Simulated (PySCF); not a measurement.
# Ways to converge the SCF of Ga2

Do solver options change the result for Ga2, or only the number of cycles?

Computed with PySCF 2.14.0. Level: each script names its method and basis.

1 further run of the same task is left out (it didn't finish).

### 1 The system as given

Ga2: 2 atoms, charge 0, spin multiplicity 1.

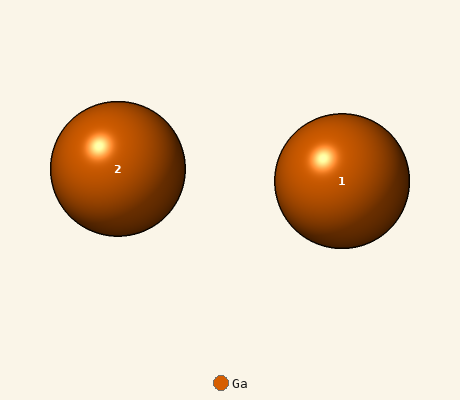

As it starts; gallium orange; atoms are numbered from 1 in the order of the file.

### 2 Base script

Contents of input.py:

```python
from pyscf import gto, scf, mp

mol = gto.M(
    atom='Ga 0 0 0; Ga 0 0 2.41',
    basis='pcseg-1',
    charge=0,
    spin=0,
    verbose=4,
)
mf = scf.UHF(mol)
mf.kernel()
mp.MP2(mf, frozen=18).kernel()
mf.dip_moment()
print('orbital energies (hartree):', [e[max(0, n-3):n+3].round(4) for e, n in zip(mf.mo_energy, mol.nelec)])
```

Run with:

```bash
$ OMP_NUM_THREADS=1 python input.py
```

Its log is not repeated here.

It gives: E(SCF) = -3845.933223 Eh, 11 cycles, E(MP2) − E(SCF) = -0.11134 Eh, ⟨S²⟩ = 1.018, μ = 0.00 D (of the SCF density).

⟨S²⟩ = 1.02 against 0.00 for a pure state: the determinant is spin-contaminated. The bond length is a typed value, not an optimised one.

### 3 Initial guess mod_huckel

Edit 1 changes initial guess: minao → mod_huckel.

Changes to input.py since step 2:

```diff
@@ -10,2 +10,3 @@
 mf = scf.UHF(mol)
+mf.init_guess = 'mod_huckel'
 mf.kernel()
```

Run with:

```bash
$ OMP_NUM_THREADS=1 python input.py
```

Log:

```text
PySCF version 2.14.0

[INPUT] verbose = 4
[INPUT] num. atoms = 2
[INPUT] num. electrons = 62
[INPUT] charge = 0
[INPUT] spin (= nelec alpha-beta = 2S) = 0
[INPUT] symmetry False subgroup None
[INPUT] Mole.unit = angstrom
[INPUT] Symbol           X                Y                Z      unit          X                Y                Z       unit  Magmom
[INPUT]  1 Ga     0.000000000000   0.000000000000   0.000000000000 AA    0.000000000000   0.000000000000   0.000000000000 Bohr   0.0
[INPUT]  2 Ga     0.000000000000   0.000000000000   2.410000000000 AA    0.000000000000   0.000000000000   4.554239960202 Bohr   0.0

nuclear repulsion = 211.012157549427
number of shells = 6
number of NR pGTOs = 164
number of NR cGTOs = 54
basis = pcseg-1
ecp = {}

******** <class 'pyscf.scf.uhf.UHF'> ********
method = UHF
initial guess = mod_huckel
damping factor = 0
level_shift factor = 0
DIIS = <class 'pyscf.scf.diis.CDIIS'>
diis_start_cycle = 1
diis_space = 8
diis_damp = 0
SCF conv_tol = 1e-09
SCF conv_tol_grad = None
SCF max_cycles = 50
direct_scf = True
direct_scf_tol = 1e-13
number electrons alpha = 31  beta = 31
Set gradient conv threshold to 3.16228e-05
Initial guess from on-the-fly Huckel, doi:10.1021/acs.jctc.8b01089,
employing the updated GWH rule from doi:10.1021/ja00480a005.
Spherically averaged atomic HF for {'Ga'}

******** <class 'pyscf.scf.atom_hf.AtomSphAverageRHF'> ********
method = AtomSphAverageRHF
initial guess = minao
damping factor = 0
level_shift factor = 0
DIIS = <class 'pyscf.scf.diis.CDIIS'>
diis_start_cycle = 1
diis_space = 8
diis_damp = 0
SCF conv_tol = 1e-09
SCF conv_tol_grad = None
SCF max_cycles = 50
direct_scf = True
direct_scf_tol = 1e-13
atom = Ga
Set gradient conv threshold to 3.16228e-05
Initial guess from minao.
init E= -1922.26742777668
cycle= 1 E= -1922.8594970358  delta_E= -0.592  |g|=    0  |ddm|= 0.551
cycle= 2 E= -1922.85988253532  delta_E= -0.000385  |g|=    0  |ddm|= 0.0408
cycle= 3 E= -1922.85989481607  delta_E= -1.23e-05  |g|=    0  |ddm|= 0.0161
cycle= 4 E= -1922.85989522626  delta_E= -4.1e-07  |g|=    0  |ddm|= 0.00233
cycle= 5 E= -1922.85989523809  delta_E= -1.18e-08  |g|=    0  |ddm|= 0.000719
cycle= 6 E= -1922.85989523822  delta_E= -1.3e-10  |g|=    0  |ddm|= 8.4e-05
Extra cycle  E= -1922.85989523822  delta_E= -4.09e-12  |g|=    0  |ddm|= 1.18e-07
Atomic HF for atom  Ga  converged. SCF energy = -1922.85989523822

[... the frontier-level lines of each cycle are left out ...]

init E= -3845.57799356344
cycle= 1 E= -3845.89055534354  delta_E= -0.313  |g|= 0.12  |ddm|= 1.02
cycle= 2 E= -3845.90451346672  delta_E= -0.014  |g|= 0.0269  |ddm|= 0.427
cycle= 3 E= -3845.90525680042  delta_E= -0.000743  |g|= 0.0068  |ddm|= 0.0454
cycle= 4 E= -3845.90536883004  delta_E= -0.000112  |g|= 0.00175  |ddm|= 0.0317
cycle= 5 E= -3845.90537776052  delta_E= -8.93e-06  |g|= 0.000824  |ddm|= 0.00687
cycle= 6 E= -3845.90538076472  delta_E= -3e-06  |g|= 0.000382  |ddm|= 0.004
cycle= 7 E= -3845.90538159628  delta_E= -8.32e-07  |g|= 5.15e-05  |ddm|= 0.00268
cycle= 8 E= -3845.90538160634  delta_E= -1.01e-08  |g|= 7.8e-06  |ddm|= 0.000446
cycle= 9 E= -3845.90538160651  delta_E= -1.72e-10  |g|= 2.08e-06  |ddm|= 5.56e-05
Extra cycle  E= -3845.90538160652  delta_E= -1.41e-11  |g|= 1.03e-06  |ddm|= 1.03e-05
converged SCF energy = -3845.90538160652  <S^2> = 2.1557867e-11  2S+1 = 1

******** <class 'pyscf.mp.ump2.UMP2'> ********
nocc = (np.int64(13), np.int64(13)), nmo = (36, 36)
frozen orbitals 18
E(UMP2) = -3846.02790369438  E_corr = -0.122522087862119
E(SCS-UMP2) = -3846.02987655959  E_corr = -0.124494953065208
E_corr(same-spin) = -0.0259979450415412
E_corr(oppo-spin) = -0.0965241428205782
Dipole moment(X, Y, Z, Debye): -0.00000, -0.00000,  0.00000
orbital energies (hartree): [array([-0.538 , -0.3527, -0.202 , -0.0157, -0.0105,  0.0645]), array([-0.538 , -0.3527, -0.202 , -0.0157, -0.0105,  0.0645])]
```

It took 1.6 s on 1 thread of Intel Xeon 6975P-C, shared host.

Result: E(SCF) = -3845.905382 Eh (+0.7576 eV from the base), 9 cycles, E(MP2) − E(SCF) = -0.12252 Eh, μ = 0.00 D (of the SCF density).

### 4 Smearing width 0.05 hartree

Edit 2 changes smearing width: none → 0.05 hartree; step after the SCF: mp2 → none.

Changes to input.py since step 2:

```diff
@@ -1,2 +1,2 @@
-from pyscf import gto, scf, mp
+from pyscf import gto, scf
 
@@ -10,4 +10,4 @@
 mf = scf.UHF(mol)
+mf = scf.addons.smearing_(mf, sigma=0.05, method='fermi')
 mf.kernel()
-mp.MP2(mf, frozen=18).kernel()
 mf.dip_moment()
```

Run with:

```bash
$ OMP_NUM_THREADS=1 python input.py
```

Log:

```text
[... 20 set-up lines left out, the same as in an earlier log ...]
******** <class 'pyscf.scf.smearing.SmearingUHF'> ********
method = SmearingUHF
[... 14 set-up lines left out, the same as in an earlier log ...]
init E= -3844.84486673727
    sigma = 0.05  Optimized mu = -0.0828345034326  entropy = 4.658196646
    Total E(T) = -3845.74041275299  Free energy = -3845.97332258529  E0 = -3845.85686766914
cycle= 1 E= -3845.74041275299  delta_E= -0.896  |g|= 0.0798  |ddm|= 1.07
    sigma = 0.05  Optimized mu = -0.123510465585  entropy = 4.4005859839
    Total E(T) = -3845.75750556173  Free energy = -3845.97753486093  E0 = -3845.86752021133
cycle= 2 E= -3845.75750556173  delta_E= -0.0171  |g|= 0.0401  |ddm|= 0.248
    sigma = 0.05  Optimized mu = -0.115926945928  entropy = 4.41113669925
    Total E(T) = -3845.75753750554  Free energy = -3845.9780943405  E0 = -3845.86781592302
cycle= 3 E= -3845.75753750554  delta_E= -3.19e-05  |g|= 0.00709  |ddm|= 0.0628
    sigma = 0.05  Optimized mu = -0.117495529847  entropy = 4.40725967125
    Total E(T) = -3845.75797461261  Free energy = -3845.97833759617  E0 = -3845.86815610439
cycle= 4 E= -3845.75797461261  delta_E= -0.000437  |g|= 0.00264  |ddm|= 0.0383
    sigma = 0.05  Optimized mu = -0.11766051022  entropy = 4.40959867203
    Total E(T) = -3845.75800404402  Free energy = -3845.97848397762  E0 = -3845.86824401082
cycle= 5 E= -3845.75800404402  delta_E= -2.94e-05  |g|= 0.00165  |ddm|= 0.0329
    sigma = 0.05  Optimized mu = -0.117688449302  entropy = 4.40746955598
    Total E(T) = -3845.75816227761  Free energy = -3845.97853575541  E0 = -3845.86834901651
cycle= 6 E= -3845.75816227761  delta_E= -0.000158  |g|= 0.00108  |ddm|= 0.0164
    sigma = 0.05  Optimized mu = -0.117752371088  entropy = 4.40115776516
    Total E(T) = -3845.75852453702  Free energy = -3845.97858242528  E0 = -3845.86855348115
cycle= 7 E= -3845.75852453702  delta_E= -0.000362  |g|= 0.000767  |ddm|= 0.0228
    sigma = 0.05  Optimized mu = -0.117711836089  entropy = 4.40482671365
    Total E(T) = -3845.7583204293  Free energy = -3845.97856176499  E0 = -3845.86844109715
cycle= 8 E= -3845.7583204293  delta_E= 0.000204  |g|= 0.000869  |ddm|= 0.0119
    sigma = 0.05  Optimized mu = -0.117749206994  entropy = 4.40224154761
    Total E(T) = -3845.75845805717  Free energy = -3845.97857013455  E0 = -3845.86851409586
cycle= 9 E= -3845.75845805717  delta_E= -0.000138  |g|= 0.000503  |ddm|= 0.0122
    sigma = 0.05  Optimized mu = -0.117786217233  entropy = 4.39722055472
    Total E(T) = -3845.75871621852  Free energy = -3845.97857724625  E0 = -3845.86864673238
cycle= 10 E= -3845.75871621852  delta_E= -0.000258  |g|= 0.000165  |ddm|= 0.0159
    sigma = 0.05  Optimized mu = -0.117810081389  entropy = 4.39635121956
    Total E(T) = -3845.75876145941  Free energy = -3845.97857902038  E0 = -3845.86867023989
cycle= 11 E= -3845.75876145941  delta_E= -4.52e-05  |g|= 0.000173  |ddm|= 0.0022
    sigma = 0.05  Optimized mu = -0.117811125719  entropy = 4.39622743242
    Total E(T) = -3845.75876785918  Free energy = -3845.9785792308  E0 = -3845.86867354499
cycle= 12 E= -3845.75876785918  delta_E= -6.4e-06  |g|= 0.000178  |ddm|= 0.0003
    sigma = 0.05  Optimized mu = -0.117808623056  entropy = 4.39707131362
    Total E(T) = -3845.7587215646  Free energy = -3845.97857513028  E0 = -3845.86864834744
cycle= 13 E= -3845.7587215646  delta_E= 4.63e-05  |g|= 0.000111  |ddm|= 0.00482
    sigma = 0.05  Optimized mu = -0.117796705191  entropy = 4.39726160852
    Total E(T) = -3845.7587097499  Free energy = -3845.97857283033  E0 = -3845.86864129011
cycle= 14 E= -3845.7587097499  delta_E= 1.18e-05  |g|= 1.69e-05  |ddm|= 0.00682
    sigma = 0.05  Optimized mu = -0.117794962094  entropy = 4.39737320862
    Total E(T) = -3845.75870415441  Free energy = -3845.97857281484  E0 = -3845.86863848463
cycle= 15 E= -3845.75870415441  delta_E= 5.6e-06  |g|= 5.45e-06  |ddm|= 0.000593
    sigma = 0.05  Optimized mu = -0.117795838885  entropy = 4.39733449666
    Total E(T) = -3845.75870609024  Free energy = -3845.97857281508  E0 = -3845.86863945266
cycle= 16 E= -3845.75870609024  delta_E= -1.94e-06  |g|= 1.84e-06  |ddm|= 9.83e-05
    sigma = 0.05  Optimized mu = -0.117796040376  entropy = 4.39732222781
    Total E(T) = -3845.75870670362  Free energy = -3845.97857281501  E0 = -3845.86863975932
cycle= 17 E= -3845.75870670362  delta_E= -6.13e-07  |g|= 3.77e-07  |ddm|= 5.63e-05
    sigma = 0.05  Optimized mu = -0.117796117458  entropy = 4.3973185684
    Total E(T) = -3845.75870688659  Free energy = -3845.97857281501  E0 = -3845.8686398508
cycle= 18 E= -3845.75870688659  delta_E= -1.83e-07  |g|= 6.23e-08  |ddm|= 9.47e-06
    sigma = 0.05  Optimized mu = -0.117796117456  entropy = 4.39731889274
    Total E(T) = -3845.75870687037  Free energy = -3845.97857281501  E0 = -3845.86863984269
cycle= 19 E= -3845.75870687037  delta_E= 1.62e-08  |g|= 2.97e-08  |ddm|= 1.39e-06
    sigma = 0.05  Optimized mu = -0.117796116916  entropy = 4.39731892357
    Total E(T) = -3845.75870686883  Free energy = -3845.97857281501  E0 = -3845.86863984192
cycle= 20 E= -3845.75870686883  delta_E= 1.54e-09  |g|= 2.03e-08  |ddm|= 2.62e-07
    sigma = 0.05  Optimized mu = -0.117796117342  entropy = 4.39731890458
    Total E(T) = -3845.75870686978  Free energy = -3845.97857281501  E0 = -3845.8686398424
cycle= 21 E= -3845.75870686978  delta_E= -9.51e-10  |g|= 1.78e-08  |ddm|= 1.1e-07
    sigma = 0.05  Optimized mu = -0.11779611711  entropy = 4.39731892232
    Total E(T) = -3845.7587068689  Free energy = -3845.97857281501  E0 = -3845.86863984195
Extra cycle  E= -3845.7587068689  delta_E= 8.88e-10  |g|= 1.51e-08  |ddm|= 1.06e-07
converged SCF energy = -3845.7587068689  <S^2> = 1.9895197e-13  2S+1 = 1
Dipole moment(X, Y, Z, Debye): -0.00000, -0.00000,  0.00000
orbital energies (hartree): [array([-0.5512, -0.3602, -0.0872, -0.0753, -0.0753,  0.065 ]), array([-0.5512, -0.3602, -0.0872, -0.0753, -0.0753,  0.065 ])]
```

It took 1.4 s on 1 thread of Intel Xeon 6975P-C, shared host.

This run: E(SCF) = -3845.758707 Eh (+4.7488 eV from the base), μ = 0.00 D.

The energy is that at the smeared occupations, without the entropy term.

(Part 1 of 2 ends here.)
